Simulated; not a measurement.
# C2H9GaGeO: reading failed and doubtful runs

Aim: try 3 inputs for C2H9GaGeO as typed, read how each ends, and find what has to change.

Program: an electronic-structure code, Gaussian basis. Level of theory: the settings change from run to run. These are calculated values, not measurements.

### Step 1. The relaxed structure

The structure was relaxed beforehand with PBE0-D4 in a triple-zeta def2 set.

SMILES `[CH3][Ga]([CH3])[O][GeH3]`, 14 atoms, charge 0, spin multiplicity 1.

Atoms are counted from 1 here; the program's logs count them from 0.

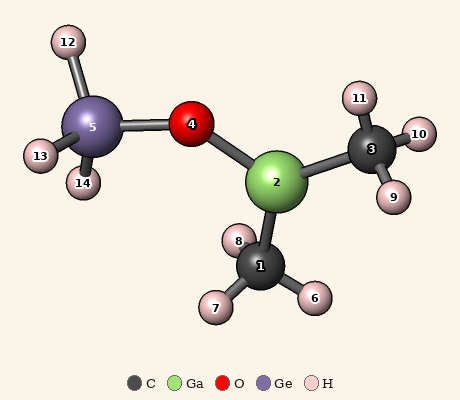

The geometry (carbon dark grey, gallium green, oxygen red, germanium purple, hydrogen pink); atoms are numbered from 1 in the order of the file.

Coordinates:

```xyz
14
C2H9GaGeO
C    -1.4891    1.1775    0.3045
Ga    0.1739    0.1837    0.6306
C     1.3391    0.1349    2.2027
O     0.7572   -0.8651   -0.7076
Ge    0.1254   -1.2049   -2.3165
H    -1.7694    1.7926    1.1606
H    -1.3776    1.8255   -0.5683
H    -2.3068    0.4849    0.0905
H     1.7586    1.1246    2.4000
H     0.7790   -0.1637    3.0920
H     2.1567   -0.5686    2.0451
H     0.0795   -2.7331   -2.4973
H     1.0675   -0.5732   -3.3595
H    -1.2940   -0.6150   -2.4768
```

### Step 2. Try 1

in.yaml

```yaml
crystal:
  periodic: [false, false, false]
  atoms:
    - {symbol: C, position_ang: [-1.489087, 1.177496, 0.304492]}
    - {symbol: Ga, position_ang: [0.173876, 0.183707, 0.630618]}
    - {symbol: C, position_ang: [1.339112, 0.134881, 2.202660]}
    - {symbol: O, position_ang: [0.757223, -0.865122, -0.707631]}
    - {symbol: Ge, position_ang: [0.125383, -1.204861, -2.316482]}
    - {symbol: H, position_ang: [-1.769425, 1.792642, 1.160600]}
    - {symbol: H, position_ang: [-1.377559, 1.825495, -0.568341]}
    - {symbol: H, position_ang: [-2.306788, 0.484874, 0.090540]}
    - {symbol: H, position_ang: [1.758620, 1.124563, 2.400048]}
    - {symbol: H, position_ang: [0.778980, -0.163723, 3.091989]}
    - {symbol: H, position_ang: [2.156709, -0.568631, 2.045118]}
    - {symbol: H, position_ang: [0.079473, -2.733125, -2.497263]}
    - {symbol: H, position_ang: [1.067484, -0.573198, -3.359537]}
    - {symbol: H, position_ang: [-1.294012, -0.614976, -2.476801]}
basis:
  gaussian: {orbitals: def2-TZVPPP}
total_charge: 1
magnetization: {spin_polarized: true, initial_magnetization: 1}
hamiltonian: {xc: {name: LC-wPBE}}
output: {forces: true}
```

Run with:

```sh
> dft run in.yaml --threads 4 --pin off --events-out ev --progress --plain --max-ram 10444MiB
```

What it wrote:

```text
Error: <dir> can't be read: No such file or directory (os error 2)
```

Run time: 0.05 s. Hardware: 4 threads of Arm Neoverse V1, shared host.

Diagnosis: The run ended at the input check. Its message: «<dir> can't be read: No such file or directory (os error 2)» The program finds no basis under the name given. The cure: choose a basis that the program's library holds for every element. The input also asks for charge 1 and multiplicity 2, not those of the species named; set them back first.

### Step 3. Try 2

in.yaml

```yaml
crystal:
  periodic: [false, false, false]
  atoms:
    - {symbol: C, position_ang: [-1.512115, 1.239861, 0.178833]}
    - {symbol: Ga, position_ang: [0.286121, 0.180709, 0.663268]}
    - {symbol: C, position_ang: [1.306204, 0.241312, 2.109970]}
    - {symbol: O, position_ang: [0.755893, -0.976065, -0.675181]}
    - {symbol: Ge, position_ang: [0.174079, -1.452135, -2.405071]}
    - {symbol: H, position_ang: [-1.636607, 1.788268, 1.104121]}
    - {symbol: H, position_ang: [-1.402619, 1.842171, -0.553635]}
    - {symbol: H, position_ang: [-2.301539, 0.485864, -0.117417]}
    - {symbol: H, position_ang: [1.786333, 1.121475, 2.285437]}
    - {symbol: H, position_ang: [0.841460, -0.277566, 3.181729]}
    - {symbol: H, position_ang: [2.187499, -0.635565, 1.990480]}
    - {symbol: H, position_ang: [0.104619, -2.707290, -2.406774]}
    - {symbol: H, position_ang: [1.077436, -0.697108, -3.432372]}
    - {symbol: H, position_ang: [-1.295977, -0.769439, -2.329265]}
basis:
  gaussian: {orbitals: 6-31G, final_grid: {core_spheres: 5, valence_spheres: 4, degree: 11}, nuclear_model: gaussian}
hamiltonian: {xc: {name: PBE}, pseudopotentials: {relativity: scalar}}
relax: {f_tol: 0.0001, max_steps: 2}
output: {forces: true}
```

The command is unchanged.

What it wrote:

```text
Functional definition: PBE
  name "PBE"
  cite "Perdew, Burke & Ernzerhof, Phys. Rev. Lett. 77, 3865 (1996) doi:10.1103/PhysRevLett.77.3865"
  parent pbe
  parameter kappa = 0.804
  parameter beta = 0.06672455060314922
  exchange = pbe_x(kappa = kappa, mu = beta*pi^2/3)
  correlation = pbe_c(beta = beta)
1521 factors; their error is unknown
mean field evaluation 1: about -113988.0318 eV, gradient 9.8e1 eV
mean field evaluation 2: about -113840.9189 eV, gradient 2.1e2 eV
mean field evaluation 4: about -114006.4843 eV, gradient 2.6e1 eV
mean field evaluation 8: about -114008.3265 eV, gradient 8.7e-1 eV
mean field evaluation 16: about -114008.2449 eV, gradient 8.0e-4 eV
mean field -114008.24489188 eV, -4189.7257222126 hartree, gradient 1.6e-5 eV, S^2 0.000000; 0 other end points of the search recorded, 0 dependent functions left out
the calculation of the forces begins
reference -114008.24494256 eV, -4189.7257240750 hartree; 46, 46 occupied and 57, 57 virtual orbitals, 1521 factors
relax step   1: F+E_penalty+E_count = -114008.24489188 eV  Δ(F+E_penalty+E_count) = +0.000e0 eV  max|allowed force component| = 9.884e0 eV/Å  Δτ_max = 0.0000 Å  (34 SCF iters, accepted)
these checks for a lower state are left out or cut short: starts, cluster_reference, orbital_swaps, neighbouring_geometries, increment
1521 factors; their error is unknown
mean field -114010.96350504 eV, -4189.8256294036 hartree, gradient 4.2e-5 eV, S^2 0.000000; 0 other end points of the search recorded, 0 dependent functions left out
the calculation of the forces begins
reference -114010.96354482 eV, -4189.8256308655 hartree; 46, 46 occupied and 57, 57 virtual orbitals, 1521 factors
relax step   2: F+E_penalty+E_count = -114010.96350504 eV  Δ(F+E_penalty+E_count) = -2.719e0 eV  max|allowed force component| = 3.196e0 eV/Å  Δτ_max = 0.1955 Å  (41 SCF iters, accepted)
Error: geometry relaxation did not converge after 2 steps: max|allowed force component| = 3.20e0 eV/Å (threshold 1.0e-4). Raise `relax.max_steps` over both its present limit and 2, loosen `relax.f_tol`, or start from a geometry closer to equilibrium. Where this run's directory can be resumed (`checkpoint.write`), a resume goes on for up to `relax.max_steps` more
```

Wall time 2.1 s (4 threads of Arm Neoverse V1, shared host).

What is wrong: It stopped unconverged. The relaxation is allowed too few steps for its threshold. The start was also shaken off the relaxed geometry, so there is far to go. To mend it, raise relax.max_steps.

### Step 4. Try 3

in.yaml

```yaml
crystal:
  periodic: [false, false, false]
  atoms:
    - {symbol: C, position_ang: [-1.042361, 0.824247, 0.213144]}
    - {symbol: Ga, position_ang: [0.121713, 0.128595, 0.441432]}
    - {symbol: C, position_ang: [0.937379, 0.080928, 1.321596]}
    - {symbol: O, position_ang: [0.530056, -0.605585, -0.495342]}
    - {symbol: Ge, position_ang: [0.075230, -0.722917, -1.621537]}
    - {symbol: H, position_ang: [-1.238598, 1.254849, 0.696360]}
    - {symbol: H, position_ang: [-0.964291, 1.277846, -0.341004]}
    - {symbol: H, position_ang: [-1.614752, 0.339412, 0.063378]}
    - {symbol: H, position_ang: [1.055172, 0.674738, 1.440029]}
    - {symbol: H, position_ang: [0.467388, -0.098234, 2.164392]}
    - {symbol: H, position_ang: [1.509696, -0.398042, 1.431583]}
    - {symbol: H, position_ang: [0.047684, -1.913187, -1.748084]}
    - {symbol: H, position_ang: [0.747239, -0.401239, -2.351676]}
    - {symbol: H, position_ang: [-0.776407, -0.430483, -1.486081]}
basis:
  gaussian: {orbitals: def2-TZVPP}
hamiltonian: {xc: {name: wB97}}
```

The command is unchanged.

What it wrote (excerpt; [...] marks lines left out):

```text
Functional definition: wB97
  name "wB97"
  cite "Chai & Head-Gordon, J. Chem. Phys. 128, 084106 (2008) doi:10.1063/1.2834918"
  cite "Becke, J. Chem. Phys. 107, 8554 (1997) doi:10.1063/1.475007"
[...]
  # The coefficients of nought are those of the uniform gas.
[...]
      + integral(e_c_pw_opposite_spin*poly(b97_u_opposite, 1, cos1, cos2, cos3, cos4))
1768 factors; their error is unknown
545 factors; integrals over basis functions are off by at most 9.4e-6 eV
[...]
mean field -113074.72848884 eV, -4155.4196271610 hartree, gradient 2.5e-5 eV, S^2 0.000000; 0 other end points of the search recorded, 0 dependent functions left out
reference -113074.72847754 eV, -4155.4196267456 hartree; 46, 46 occupied and 269, 269 virtual orbitals, 1768 factors
Total energy: -113074.72847754 eV, -4155.4196267456 hartree
```

It took 14 s on 4 threads of Arm Neoverse V1, shared host; peak memory 0.96 GiB.

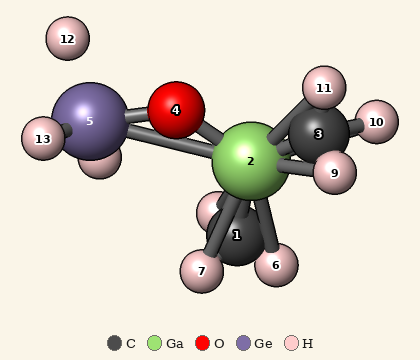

The geometry of this input.

**Diagnosis.** It ended without an error, which proves nothing about the input. The geometry is squeezed well below its size. The shortest distance is 0.62 Å (C3–H9), against 1.09 Å in the relaxed molecule. Its energy is no property of the relaxed molecule. Fix: use the relaxed coordinates.

### Step 5. Summary

```
try                level          ended                                                      cause    time
  1  LC-wPBE/def2-TZVPPP        refused            the program finds no basis under the name given  0.05 s
  2            PBE/6-31G  not converged  the relaxation is allowed too few steps for its threshold   2.1 s
  3      wB97/def2-TZVPP      converged               the geometry is squeezed well below its size    14 s
```

In words: 1 refused, 1 not converged, 1 converged. A refusal costs next to no computing time. The dangerous case is the input that converges on a wrong geometry, charge, spin, basis or grid: often only a look at the input shows it.
